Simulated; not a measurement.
**KTlCl3 (charge +0.25): single-point calculation**

- system: KTlCl3 (10 atoms in the cell, total charge +0.25)
- method: DFT PBEsol, scalar-relativistic, plane waves, PAW, no spin polarisation

The structure derives from a Materials Project entry.

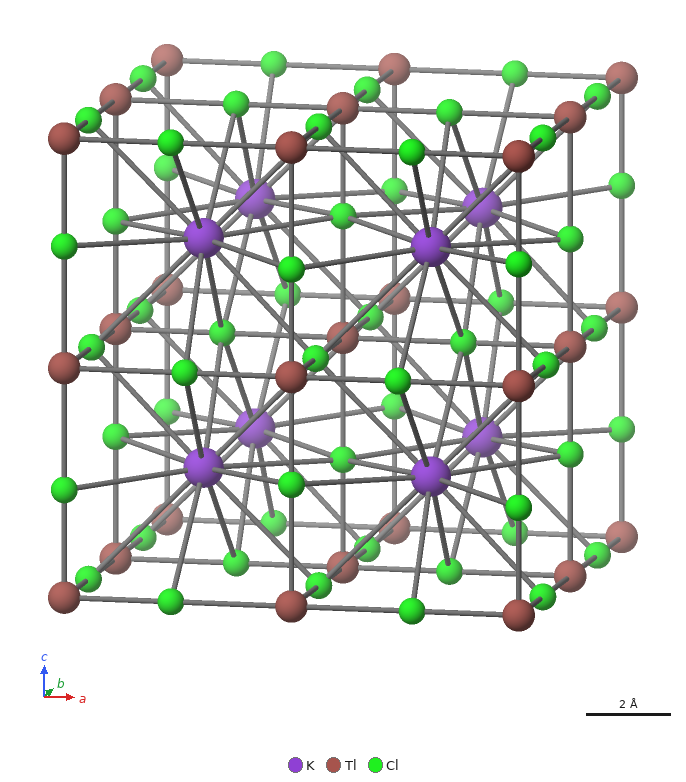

**Figure 1.** The structure (ball-and-stick view of the cell 4 times as large as that of the calculation, set on its symmetry axes, seen slightly off an axis).

### Results in brief

```json
{"quantity": "outcome", "value": "converged"}
{"quantity": "space group (tolerance 0.01 Å)", "value": "Fm-3m (225)"}
{"quantity": "electrons treated", "value": "85.750"}
{"quantity": "free energy", "value": "−32000.6869 eV"}
{"quantity": "Fermi energy", "value": "1.734 eV"}
{"quantity": "gap on the k-point mesh", "value": "none (metallic)"}
{"quantity": "pressure", "value": "−1.61 GPa"}
{"quantity": "largest force (length of the vector)", "value": "0.003 eV/Å"}
{"quantity": "hardware", "value": "2 threads of Arm Neoverse N1, 98 GiB of memory available, shared host"}
{"quantity": "wall time", "value": "52 s (CPU time 1.7 min)"}
{"quantity": "peak memory", "value": "0.64 GiB"}
```

Spin–orbit coupling is left out, which matters for Tl.

### The input
```yaml
crystal:
  lattice:
    - [0.0, 5.608821, 5.608821]
    - [5.608821, 0.0, 5.608821]
    - [5.608821, 5.608821, 0.0]
  atoms:
    - { symbol: K, position: [0.75, 0.75, 0.75] }
    - { symbol: K, position: [0.25, 0.25, 0.25] }
    - { symbol: Tl, position: [0.5, 0.5, 0.5] }
    - { symbol: Tl, position: [0.0, 0.0, 0.0] }
    - { symbol: Cl, position: [0.765387, 0.234613, 0.234613] }
    - { symbol: Cl, position: [0.234613, 0.234613, 0.765387] }
    - { symbol: Cl, position: [0.234613, 0.765387, 0.765387] }
    - { symbol: Cl, position: [0.234613, 0.765387, 0.234613] }
    - { symbol: Cl, position: [0.765387, 0.234613, 0.765387] }
    - { symbol: Cl, position: [0.765387, 0.765387, 0.234613] }
total_charge: 0.25
basis:
  ecutwfc: 420
  fft_grid_basis: typed
kpoints:
  mp_grid: { grid: [4, 4, 4] }
hamiltonian:
  xc: pbesol
  pseudopotentials: { kind: paw }
scf:
  occupations: { method: gaussian, width: 0.05 }
output:
  forces: true
  stress: true
  eigenvalues: true
  bader: true
  write_density: true
  volumetric_format: npy
```

Command:
```bash
dft run input.yaml --threads 2 --pin off --max-ram 4096MiB --backend cpu --events-out ev --progress --plain --runs-dir out
```

### Output
```
Engine: dft, aarch64-unknown-linux-gnu
Pseudopotentials: kind: paw
Pseudopotential: K, paw, valence charge 9, recommended cutoff 420 eV (normal), K.paw
Pseudopotential: Tl, paw, valence charge 13, recommended cutoff 420 eV (normal), Tl.paw
Pseudopotential: Cl, paw, valence charge 7, recommended cutoff 420 eV (normal), Cl.paw
Functional definition: PBEsol
  exchange = pbesol_x
  correlation = pbesol_c
Crystal: 10 atoms, lattice volume = 352.894 Å³
Basis set: ecut = 420 eV, 6855 PW (Γ), exchange–correlation on 108×108×108 points (8 copies of the dense FFT grid, shifted against one another)
Bands: 53, of which v1, the nominal top of the filled ones, is band 43 counted from 1 (42 counted from 0)
Symmetry: 48 space group operations
Space group: Fm-3m (ITA 225), of the structure as read, at distance tolerance 7.1e-5 Å
k-points: 8 of 64
Non-local potential: K, projectors of the file, l = 0: 3, l = 1: 2, l = 2: 2
Non-local potential: Tl, projectors of the file, l = 0: 2, l = 1: 2, l = 2: 2, l = 3: 1
Non-local potential: Cl, projectors of the file, l = 0: 2, l = 1: 2, l = 2: 2
PAW form: soft (Blöchl's): semilocal exchange-correlation on the pseudo side does not see the compensation charge
PAW frozen core: K, regenerated for the run's functional, and the local potential with it (the file was generated under x = pbe(κ = 0.804, μ = 0.2195149727645171), c = pbe(β = 0.06672455060314922))
PAW frozen core: Tl, regenerated for the run's functional, and the local potential with it (the file was generated under x = pbe(κ = 0.804, μ = 0.2195149727645171), c = pbe(β = 0.06672455060314922))
PAW frozen core: Cl, regenerated for the run's functional, and the local potential with it (the file was generated under x = pbe(κ = 0.804, μ = 0.2195149727645171), c = pbe(β = 0.06672455060314922))
PAW one-centre angular grid: K, 110 points (default); XC on 64 Gauss nodes
PAW one-centre angular grid: Tl, 590 points (default); XC on 64 Gauss nodes
PAW one-centre angular grid: Cl, 110 points (default); XC on 64 Gauss nodes
Initial density: superposition of atomic densities (neutral atoms scaled as one to the charged cell's electrons: chi_scale 0, normalization atom), corrected by the library's trained network
Initial wavefunctions: pseudopotential atomic-orbital guess
Functional: x = pbesol(κ = 0.804, μ = 0.12345679012345678), c = pbesol(β = 0.046)
SCF iter   1: F=—  HF=-32000.718297 eV  |F-HF|=—  |Δ(HF+E_count)|=         —  Δρ=3.52e-3  dr2=1.05e-1  ethr=1.77e-3  ⟨swp⟩=7.2  Hψ=1784  notcnv=0  defer=13
preconditioner: auto → Resta (q_TF=auto, 2.155 Å⁻¹)  ε∞=3.0  [insulator: Δε(μ)=0.302 eV  Ē_g=12.771 eV  σ=0.050 eV  W_gap=0.86  n_scr=58 (ndim 8)  ℏωp=17.9 eV  f_vac=0.177  D(μ)=1.47/eV (n_scr^D=0)  ε∞_Penn≈3.0]
SCF iter   2: F=—  HF=-32000.689634 eV  |F-HF|=—  |Δ(HF+E_count)|=   2.87e-2  Δρ=1.22e-3  dr2=6.90e-3  ethr=1.22e-4  ⟨swp⟩=2.9  Hψ=778  notcnv=0  defer=31
SCF iter   3: F=—  HF=-32000.687278 eV  |F-HF|=—  |Δ(HF+E_count)|=   2.36e-3  Δρ=4.43e-4  dr2=9.08e-4  ethr=8.05e-6  ⟨swp⟩=2.9  Hψ=717  notcnv=0  defer=15
automatic band count: iteration 3 solves 51 bands in place of 53: the levels show a gap, and the empty bands left out lie too high to hold charge; the band table lists the bands solved (type scf.n_extra_bands for more)
SCF iter   4: F=—  HF=-32000.686995 eV  |F-HF|=—  |Δ(HF+E_count)|=   2.83e-4  Δρ=8.73e-5  dr2=5.14e-5  ethr=1.06e-6  ⟨swp⟩=2.0  Hψ=625  notcnv=0  defer=15
SCF iter   5: F=—  HF=-32000.686907 eV  |F-HF|=—  |Δ(HF+E_count)|=   8.86e-5  Δρ=3.35e-5  dr2=7.12e-6  ethr=5.99e-8  ⟨swp⟩=2.2  Hψ=604  notcnv=0  defer=15
SCF iter   6: F=—  HF=-32000.686908 eV  |F-HF|=—  |Δ(HF+E_count)|=   1.14e-6  Δρ=8.19e-6  dr2=2.74e-7  ethr=8.31e-9  ⟨swp⟩=2.0  Hψ=669  notcnv=0  defer=15
SCF iter   7: F=-32000.686908 eV  HF=-32000.686908 eV  |F-HF|=3.25e-8  |Δ(HF+E_count)|=   5.98e-7  Δρ=1.62e-6  dr2=1.01e-8  ethr=1.17e-10  ⟨swp⟩=11.8  Hψ=1845  notcnv=0
SCF 1 converged in 7 iterations: F = -32000.686908 eV  dr2 = 1.01e-8
  greatest PAW one-centre occupation: 0.986 electrons in one spin orbital (limit 2), on the K atom at site 1 (counted from 0), in its partial waves of l = 0
SCF converged after 7 iterations
Free energy (F): -32000.686908 eV
Harris-Foulkes:  -32000.686908 eV  (|F-HF|=3.25e-8)
Internal energy: -32000.685088 eV  (E = F + TS)
E sigma→0 (E₀):  -32000.685998 eV
Entropy (-TS):   -0.001821 eV (-0.182 meV/atom)
Fermi energy:    1.733925 eV
--- Per-component energies (eV) ---
  E_band       = -573.955136
  E_kinetic    = 2133.433299
  E_local      = -5848.643696  (includes V_loc(G=0)·N_el)
  E_nonlocal   = 840.553044
  E_hartree    = 2114.185533
  E_xc         = -1350.492541
  E_vxc        = -1327.130445  (∫ρ·V_xc dr)
  E_paw        = -25416.190654  (= ΣΔE_a)
  E_vpaw       = -600.538174  (= ΣTr[D̂ρ^β])
  E_aug_tail   = 0.000627  (compensation charges beyond the density's cutoff)
  E_ewald      = -4474.293593
  E_core_change = 0.762893  (= ΣΔE_core)
  E_smearing   = -0.001821  (= −TS)
  E_closure    = 0.000000  (closes the sum)
  E_deformation_potential = 2.140384  (in the stress; not in F)
  Σ components = -32000.686908   (vs F -32000.686908, Δ=0.00e0)
--- Forces (eV/Å), atoms counted from 1 ---
  atom   1  K     -0.00000000    -0.00000000    -0.00000000
  atom   2  K     -0.00000000    -0.00000000     0.00000000
  atom   3  Tl     0.00000000     0.00000000    -0.00000000
  atom   4  Tl     0.00000000     0.00000000    -0.00000000
  atom   5  Cl     0.00293234     0.00000000     0.00000000
  atom   6  Cl    -0.00000000    -0.00000000     0.00293234
  atom   7  Cl    -0.00293234    -0.00000000     0.00000000
  atom   8  Cl    -0.00000000     0.00293234     0.00000000
  atom   9  Cl     0.00000000    -0.00293234     0.00000000
  atom  10  Cl     0.00000000     0.00000000    -0.00293234
  max |Σ_I F_I| component: 8.10e-18 eV/Å
--- Stress (GPa, compression-positive) ---
       -1.606307      -0.000000       0.000000
       -0.000000      -1.606307       0.000000
        0.000000      -0.000000      -1.606307
  P = ⅓ Tr σ = -1.6063 GPa (-16.063 kbar)
--- Band table (eV; the first three rows and the last of 8) ---
  k-point 0: bands = ["-27.6040", "-27.6038", "-12.4022", "-12.0765", "-12.0765", "-11.9692", "-11.9692", "-11.9692", "-11.1190", "-11.1190", "-11.1190", "-11.1151", "-11.1151", "-11.1151", "-8.6679", "-8.6679", "-8.6679", "-8.6528", "-8.6528", "-8.0180", "-8.0180", "-8.0180", "-7.9410", "-7.9410", "-4.8442", "-1.7168", "-1.7168", "-1.7168", "-1.5126", "-0.5058", "-0.5058", "-0.5058", "0.1938", "0.1938", "0.1938", "0.2259", "0.2259", "0.2259", "0.4254", "0.4254", "0.6394", "0.6394", "0.6394", "4.3885", "5.5977", "5.8099", "5.8099", "5.8099", "6.9793", "7.8852", "7.8852"]
  k-point 1: bands = ["-27.6040", "-27.6038", "-12.3711", "-12.0764", "-12.0764", "-12.0139", "-11.9717", "-11.9717", "-11.1172", "-11.1172", "-11.1146", "-11.1146", "-11.1138", "-11.1123", "-8.6680", "-8.6679", "-8.6679", "-8.6201", "-8.6201", "-8.0181", "-8.0181", "-8.0181", "-7.9853", "-7.9853", "-4.6263", "-2.7612", "-1.5091", "-1.5091", "-0.6611", "-0.4941", "-0.4444", "-0.4444", "0.0941", "0.0941", "0.1228", "0.1228", "0.2427", "0.2558", "0.2558", "0.4476", "0.5646", "0.5646", "0.5819", "3.5074", "5.9400", "6.3412", "6.3412", "6.6151", "7.1983", "8.0897", "8.0897"]
  k-point 2: bands = ["-27.6039", "-27.6039", "-12.3304", "-12.0763", "-12.0763", "-12.0679", "-11.9743", "-11.9743", "-11.1153", "-11.1153", "-11.1142", "-11.1142", "-11.1096", "-11.1087", "-8.6680", "-8.6678", "-8.6678", "-8.5825", "-8.5825", "-8.0343", "-8.0343", "-8.0182", "-8.0181", "-8.0181", "-4.2439", "-3.4633", "-1.1766", "-1.1766", "-0.5002", "-0.4671", "-0.4671", "-0.4574", "-0.1720", "-0.1720", "-0.0636", "-0.0636", "0.3073", "0.3073", "0.3187", "0.4943", "0.4943", "0.4974", "1.0331", "2.6601", "6.5560", "6.8469", "7.1274", "7.1274", "7.9781", "8.2358", "8.2537"]
  k-point 7: bands = ["-27.6039", "-27.6039", "-12.3299", "-12.1440", "-12.0754", "-11.9946", "-11.9766", "-11.9766", "-11.1143", "-11.1142", "-11.1121", "-11.1121", "-11.1088", "-11.1075", "-8.6679", "-8.6679", "-8.6677", "-8.6336", "-8.6089", "-8.0236", "-8.0181", "-8.0181", "-8.0180", "-8.0027", "-4.0994", "-3.1915", "-1.5489", "-1.5489", "-0.8798", "-0.4701", "-0.4701", "-0.2654", "-0.1189", "-0.0875", "-0.0875", "0.1365", "0.1365", "0.1944", "0.2567", "0.2699", "0.4779", "0.4779", "1.7715", "3.2193", "6.5041", "6.5041", "7.2009", "7.4854", "7.4854", "7.9543", "8.1604"]
--- Bader charges: 10 sites ---
  site symbol  charge [e]  shift [e]
     0      K      0.9313     0.0000
     1      K      0.9313     0.0000
     2     Tl      0.8067     0.0000
     3     Tl      1.2148     0.0014
     4     Cl     -0.6057     0.0002
     5     Cl     -0.6057     0.0002
     6     Cl     -0.6057     0.0002
     7     Cl     -0.6057     0.0002
     8     Cl     -0.6057     0.0002
     9     Cl     -0.6057     0.0002
  estimated error of the sums over rays = 3.7e-4 e
```

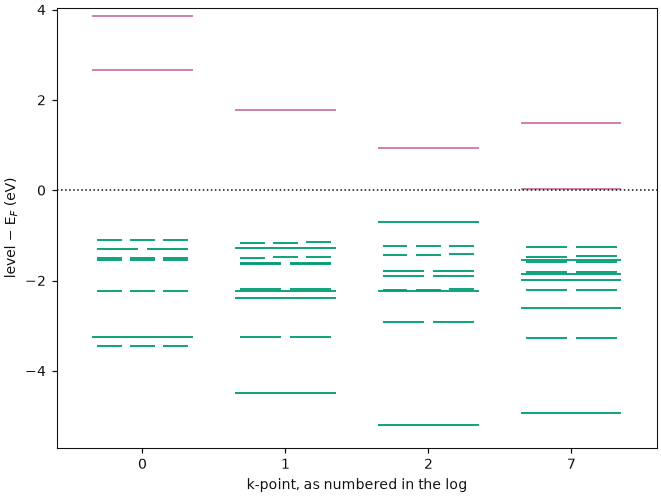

**Figure 2.** Kohn–Sham levels near the Fermi level (dotted) at the few k-points that the log prints; levels within 0.02 eV of each other stand side by side. The system is metallic on the full mesh.
